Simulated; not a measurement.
# ClH₄NOSSi: single points with varied inputs

How do the results and run time of ClH₄NOSSi respond when the settings are drawn wide?

Program: an electronic-structure code, Gaussian basis. Level of theory: the settings change from run to run. These are calculated values, not measurements.

### Step 1. The molecule

An earlier PBE0-D4 in a triple-zeta def2 set relaxation fixed the geometry.

SMILES `N[Si](O)(S)Cl`, 9 atoms, charge 0, spin multiplicity 1.

Atoms are counted from 1 here; the program's logs count them from 0.

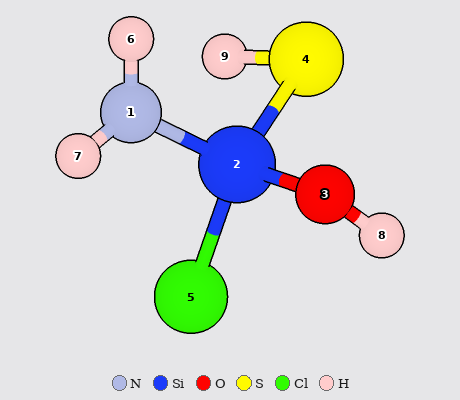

The structure; nitrogen light blue, silicon blue, oxygen red, sulfur yellow, chlorine green, hydrogen pink; atoms are numbered from 1 in the order of the file.

### Step 2. HF/pcseg-2

File in.yaml:

```yaml
crystal:
  periodic: [false, false, false]
  atoms:
    - {symbol: N, position_ang: [0.781626, 1.078789, 0.534858]}
    - {symbol: Si, position_ang: [-0.171580, -0.235253, 0.078341]}
    - {symbol: O, position_ang: [0.395332, -1.666522, 0.622429]}
    - {symbol: S, position_ang: [-0.253693, -0.390038, -2.035482]}
    - {symbol: Cl, position_ang: [-2.034300, 0.076205, 0.895515]}
    - {symbol: H, position_ang: [1.654681, 1.262819, 0.069695]}
    - {symbol: H, position_ang: [0.745348, 1.456645, 1.467060]}
    - {symbol: H, position_ang: [-0.177338, -2.431956, 0.543156]}
    - {symbol: H, position_ang: [-0.851577, 0.803012, -2.192672]}
basis:
  gaussian: {orbitals: pcseg-2}
hamiltonian: {xc: {name: HF}}
output: {forces: true}
```

Launch:

```
$ dft run in.yaml --threads 4 --pin off --events-out ev --progress --plain --max-ram 10444MiB
```

Output:

```text
Functional definition: HF
  name "HF"
  cite "Fock, Z. Phys. 61, 126 (1930) doi:10.1007/BF01340294"
  parent pbe
  exchange = exact_x
  correlation = 0
1603 factors; their error is unknown
mean field evaluation 1: about -34767.6215 eV, gradient 4.8e1 eV
mean field evaluation 2: about -34770.7256 eV, gradient 2.8e1 eV
mean field evaluation 4: about -34772.0627 eV, gradient 1.1e0 eV
mean field evaluation 8: about -34772.9232 eV, gradient 8.0e-2 eV
mean field -34772.92326589 eV, -1277.8813600874 hartree, gradient 1.4e-5 eV, S^2 0.000000; 0 other end points of the search recorded, 0 dependent functions left out
the calculation of the forces begins
reference -34772.92326589 eV, -1277.8813600874 hartree; 33, 33 occupied and 185, 185 virtual orbitals, 1603 factors
Total energy: -34772.92326589 eV, -1277.8813600874 hartree
Atom 0 at     0.781626     1.078789     0.534858 Å, force     0.353354     0.103828     0.218723 eV/Å
Atom 1 at    -0.171580    -0.235253     0.078341 Å, force     0.489853    -0.360762     0.384209 eV/Å
Atom 2 at     0.395332    -1.666522     0.622429 Å, force    -1.046486    -0.299355    -0.332813 eV/Å
Atom 3 at    -0.253693    -0.390038    -2.035482 Å, force    -0.242096     0.433753    -0.074887 eV/Å
Atom 4 at    -2.034300     0.076205     0.895515 Å, force    -0.004031    -0.031784     0.000869 eV/Å
Atom 5 at     1.654681     1.262819     0.069695 Å, force    -0.549357    -0.084253     0.352003 eV/Å
Atom 6 at     0.745348     1.456645     1.467060 Å, force     0.071607    -0.215097    -0.624879 eV/Å
Atom 7 at    -0.177338    -2.431956     0.543156 Å, force     0.743673     0.830768     0.135761 eV/Å
Atom 8 at    -0.851577     0.803012    -2.192672 Å, force     0.183484    -0.377098    -0.058988 eV/Å
Dipole moment:     0.181369     0.121785     0.068185 e Å
```

Wall time 1.1 s (4 threads of AMD EPYC 9R45, shared host); peak memory 0.67 GiB.

Largest force 1.138 eV/Å, dipole 1.10 D.

### Step 3. revPBE0/def2-SVPD

This run has charge +1, multiplicity 2, restricted open-shell orbitals, D3(BJ) dispersion, the search for lower states set to light.

in.yaml: that of step 2 with these lines changed.

```diff
@@ -13,4 +13,6 @@
 basis:
-  gaussian: {orbitals: pcseg-2}
-hamiltonian: {xc: {name: HF}}
-output: {forces: true}
+  gaussian: {orbitals: def2-SVPD}
+total_charge: 1
+magnetization: {spin_polarized: false, initial_magnetization: 1}
+hamiltonian: {xc: {name: revPBE0}, dispersion: d3bj}
+scf: {lower_state_search: light}
```

Launched as before.

Output:

```text
Functional definition: revPBE0
  name "revPBE0"
  cite "Zhang & Yang, Phys. Rev. Lett. 80, 890 (1998) doi:10.1103/PhysRevLett.80.890"
  cite "Adamo & Barone, J. Chem. Phys. 110, 6158 (1999) doi:10.1063/1.478522"
  cite "Perdew, Burke & Ernzerhof, Phys. Rev. Lett. 77, 3865 (1996) doi:10.1103/PhysRevLett.77.3865"
  parameter a = 0.25
  parameter kappa = 1.245
  parameter beta = 0.06672455060314922
  exchange = (1 - a)*pbe_x(kappa = kappa, mu = beta*pi^2/3) + a*exact_x
  correlation = pbe_c(beta = beta)
1422 factors; their error is unknown
mean field evaluation 1: about -34798.2390 eV, gradient 8.9e1 eV
mean field evaluation 2: about -34703.5135 eV, gradient 1.9e2 eV
mean field evaluation 4: about -34808.9156 eV, gradient 3.5e1 eV
mean field evaluation 8: about -34812.2136 eV, gradient 1.7e1 eV
mean field evaluation 16: about -34813.5321 eV, gradient 8.2e-2 eV
mean field evaluation 32: about -34813.2383 eV, gradient 4.1e0 eV
mean field evaluation 64: about -34813.5299 eV, gradient 2.7e-1 eV
mean field -34813.76212165 eV, -1279.3821603552 hartree, gradient 4.1e-5 eV, S^2 0.750000; 8 other end points of the search recorded, 0 dependent functions left out
reference -34813.76218156 eV, -1279.3821625567 hartree; 33, 32 occupied and 120, 121 virtual orbitals, 1422 factors
Total energy: -34814.31278999 eV, -1279.4023970434 hartree
```

Run time: 4.1 s. Hardware: 4 threads of AMD EPYC 9R45, shared host; peak memory 0.73 GiB.

### Step 4. revPBE/def2-TZVPD

This run has charge +1, multiplicity 2, restricted open-shell orbitals, finite nuclei.

in.yaml: that of step 3 with these lines changed.

```diff
@@ -13,6 +13,5 @@
 basis:
-  gaussian: {orbitals: def2-SVPD}
+  gaussian: {orbitals: def2-TZVPD, nuclear_model: gaussian}
 total_charge: 1
 magnetization: {spin_polarized: false, initial_magnetization: 1}
-hamiltonian: {xc: {name: revPBE0}, dispersion: d3bj}
-scf: {lower_state_search: light}
+hamiltonian: {xc: {name: revPBE}}
```

Launched as before.

Output:

```text
Functional definition: revPBE
  name "revPBE"
  cite "Zhang & Yang, Phys. Rev. Lett. 80, 890 (1998) doi:10.1103/PhysRevLett.80.890"
  cite "Perdew, Burke & Ernzerhof, Phys. Rev. Lett. 77, 3865 (1996) doi:10.1103/PhysRevLett.77.3865"
  parameter kappa = 1.245
  parameter beta = 0.06672455060314922
  exchange = pbe_x(kappa = kappa, mu = beta*pi^2/3)
  correlation = pbe_c(beta = beta)
1415 factors; their error is unknown
mean field evaluation 1: about -34803.9624 eV, gradient 1.2e2 eV
mean field evaluation 2: about -34554.9703 eV, gradient 2.8e2 eV
mean field evaluation 4: about -34817.8254 eV, gradient 6.2e1 eV
mean field evaluation 8: about -34828.6376 eV, gradient 5.6e0 eV
mean field evaluation 16: about -34828.7851 eV, gradient 1.8e0 eV
mean field evaluation 32: about -34826.0346 eV, gradient 2.1e1 eV
mean field evaluation 64: about -34828.5722 eV, gradient 4.0e0 eV
mean field -34828.78593209 eV, -1279.9342752053 hartree, gradient 1.3e-5 eV, S^2 0.750000; 9 other end points of the search recorded, 0 dependent functions left out
reference -34828.78600880 eV, -1279.9342780242 hartree; 33, 32 occupied and 215, 216 virtual orbitals, 1415 factors
Total energy: -34828.78600880 eV, -1279.9342780242 hartree
```

It took 7 s on 4 threads of AMD EPYC 9R45, shared host; peak memory 0.62 GiB.

### Step 5. r2SCANh/cc-pVTZ-DK

This run has atoms shaken by 0.03 Å, a grid of angular degree 23, a point charge of 0.50 e beside it.

File in.yaml:

```yaml
crystal:
  periodic: [false, false, false]
  atoms:
    - {symbol: N, position_ang: [0.790087, 1.009206, 0.570434]}
    - {symbol: Si, position_ang: [-0.199950, -0.226738, 0.059696]}
    - {symbol: O, position_ang: [0.416900, -1.715294, 0.638314]}
    - {symbol: S, position_ang: [-0.237098, -0.322877, -2.028792]}
    - {symbol: Cl, position_ang: [-2.033183, 0.069476, 0.878560]}
    - {symbol: H, position_ang: [1.628402, 1.294725, 0.069529]}
    - {symbol: H, position_ang: [0.740158, 1.479640, 1.440569]}
    - {symbol: H, position_ang: [-0.116547, -2.442308, 0.577468]}
    - {symbol: H, position_ang: [-0.848628, 0.794730, -2.188520]}
basis:
  gaussian: {orbitals: cc-pVTZ-DK, final_grid: {core_spheres: 8, valence_spheres: 7, degree: 23}, point_charges: [{charge: 0.50, position_ang: [5.345, 0.037, 0.605]}]}
hamiltonian: {xc: {name: r2SCANh}}
output: {forces: true}
```

Same command.

Output:

```text
Functional definition: r2SCANh
  name "r2SCANh"
  cite "Bursch, Neugebauer, Ehlert & Grimme, J. Chem. Phys. 156, 134105 (2022) doi:10.1063/5.0086040"
  cite "Furness, Kaplan, Ning, Perdew & Sun, J. Phys. Chem. Lett. 11, 8208 (2020) doi:10.1021/acs.jpclett.0c02405"
  cite "Furness, Kaplan, Ning, Perdew & Sun, J. Phys. Chem. Lett. 11, 9248 (2020) doi:10.1021/acs.jpclett.0c03077"
  parent r2scan
  parameter a = 0.1
  parameter k0 = 0.174
  parameter k1 = 0.065
  parameter a1 = 4.9479
  exchange = (1 - a)*r2scan_x(k0 = k0, k1 = k1, a1 = a1) + a*exact_x
  correlation = r2scan_c
1402 factors; their error is unknown
mean field evaluation 1: about -34917.1460 eV, gradient 7.9e1 eV
mean field evaluation 2: about -34897.7535 eV, gradient 1.2e2 eV
mean field evaluation 4: about -34927.6543 eV, gradient 7.3e0 eV
mean field evaluation 8: about -34927.7457 eV, gradient 1.3e-1 eV
mean field evaluation 16: about -34927.7562 eV, gradient 1.7e-4 eV
mean field -34927.75622707 eV, -1283.5713664613 hartree, gradient 1.4e-5 eV, S^2 0.000000; 0 other end points of the search recorded, 0 dependent functions left out
the calculation of the forces begins
reference -34927.75623823 eV, -1283.5713668716 hartree; 33, 33 occupied and 185, 185 virtual orbitals, 1402 factors
Total energy: -34927.75623823 eV, -1283.5713668716 hartree
Relativity: scalar
Atom 0 at     0.790087     1.009206     0.570434 Å, force     1.391814     0.839279    -0.523998 eV/Å
Atom 1 at    -0.199950    -0.226738     0.059696 Å, force     0.646912    -2.149185     0.931762 eV/Å
Atom 2 at     0.416900    -1.715294     0.638314 Å, force     1.444649     4.355174    -0.502246 eV/Å
Atom 3 at    -0.237098    -0.322877    -2.028792 Å, force     0.911827    -1.809069    -0.382276 eV/Å
Atom 4 at    -2.033183     0.069476     0.878560 Å, force    -0.444537     0.051144     0.181742 eV/Å
Atom 5 at     1.628402     1.294725     0.069529 Å, force    -0.651249    -0.266571     0.080084 eV/Å
Atom 6 at     0.740158     1.479640     1.440569 Å, force    -0.294050     0.165871     0.659098 eV/Å
Atom 7 at    -0.116547    -2.442308     0.577468 Å, force    -2.120587    -2.772035    -0.280318 eV/Å
Atom 8 at    -0.848628     0.794730    -2.188520 Å, force    -0.879311     1.624674    -0.170383 eV/Å
Dipole moment:    -0.017880     0.243594    -0.005965 e Å
```

Wall time 1.6 s (4 threads of AMD EPYC 9R45, shared host); peak memory 0.67 GiB.

Largest force 4.616 eV/Å, dipole 1.17 D.

### Step 6. BLYP/def2-TZVP

Options: charge +1, multiplicity 2.

File in.yaml:

```yaml
crystal:
  periodic: [false, false, false]
  atoms:
    - {symbol: N, position_ang: [0.781626, 1.078789, 0.534858]}
    - {symbol: Si, position_ang: [-0.171580, -0.235253, 0.078341]}
    - {symbol: O, position_ang: [0.395332, -1.666522, 0.622429]}
    - {symbol: S, position_ang: [-0.253693, -0.390038, -2.035482]}
    - {symbol: Cl, position_ang: [-2.034300, 0.076205, 0.895515]}
    - {symbol: H, position_ang: [1.654681, 1.262819, 0.069695]}
    - {symbol: H, position_ang: [0.745348, 1.456645, 1.467060]}
    - {symbol: H, position_ang: [-0.177338, -2.431956, 0.543156]}
    - {symbol: H, position_ang: [-0.851577, 0.803012, -2.192672]}
basis:
  gaussian: {orbitals: def2-TZVP}
total_charge: 1
magnetization: {spin_polarized: true, initial_magnetization: 1}
hamiltonian: {xc: {name: BLYP}}
output: {forces: true}
```

Same command.

Output:

```text
Functional definition: BLYP
  name "BLYP"
  cite "Becke, Phys. Rev. A 38, 3098 (1988) doi:10.1103/PhysRevA.38.3098"
  cite "Lee, Yang & Parr, Phys. Rev. B 37, 785 (1988) doi:10.1103/PhysRevB.37.785"
  parameter beta = 0.0042
  parameter a = 0.04918
  parameter b = 0.132
  parameter c = 0.2533
  parameter d = 0.349
  exchange = b88_x(beta = beta)
  correlation = lyp_c(a = a, b = b, c = c, d = d)
1251 factors; their error is unknown
mean field evaluation 1: about -34807.5112 eV, gradient 8.8e1 eV
mean field evaluation 2: about -34558.8425 eV, gradient 2.0e2 eV
mean field evaluation 4: about -34822.0453 eV, gradient 4.9e1 eV
mean field evaluation 8: about -34834.3028 eV, gradient 8.5e0 eV
mean field evaluation 16: about -34834.9176 eV, gradient 4.2e-3 eV
mean field evaluation 32: about -34833.9568 eV, gradient 9.9e0 eV
mean field -34834.91761851 eV, -1280.1596105250 hartree, gradient 4.4e-5 eV, S^2 0.752629; 6 other end points of the search recorded, 0 dependent functions left out
the calculation of the forces begins
reference -34834.91796833 eV, -1280.1596233806 hartree; 33, 32 occupied and 164, 165 virtual orbitals, 1251 factors
Total energy: -34834.91796833 eV, -1280.1596233806 hartree
Atom 0 at     0.781626     1.078789     0.534858 Å, force     0.598777    -0.012185    -0.123187 eV/Å
Atom 1 at    -0.171580    -0.235253     0.078341 Å, force    -0.767774    -1.366638     1.364727 eV/Å
Atom 2 at     0.395332    -1.666522     0.622429 Å, force     0.390269     0.954800    -0.214148 eV/Å
Atom 3 at    -0.253693    -0.390038    -2.035482 Å, force     0.065921    -0.122026    -1.007288 eV/Å
Atom 4 at    -2.034300     0.076205     0.895515 Å, force    -0.170261     0.160017    -0.190564 eV/Å
Atom 5 at     1.654681     1.262819     0.069695 Å, force     0.643222     0.268371    -0.184158 eV/Å
Atom 6 at     0.745348     1.456645     1.467060 Å, force    -0.214176     0.609238     0.487287 eV/Å
Atom 7 at    -0.177338    -2.431956     0.543156 Å, force    -0.258943    -0.871506     0.053645 eV/Å
Atom 8 at    -0.851577     0.803012    -2.192672 Å, force    -0.287036     0.379929    -0.186314 eV/Å
Dipole moment:     0.356738     0.332437    -0.301611 e Å
```

Wall time 3.8 s (4 threads of AMD EPYC 9R45, shared host); peak memory 0.6 GiB.

Largest force 2.078 eV/Å, ⟨S²⟩ 0.753.

(Part 1 of 2 ends here.)
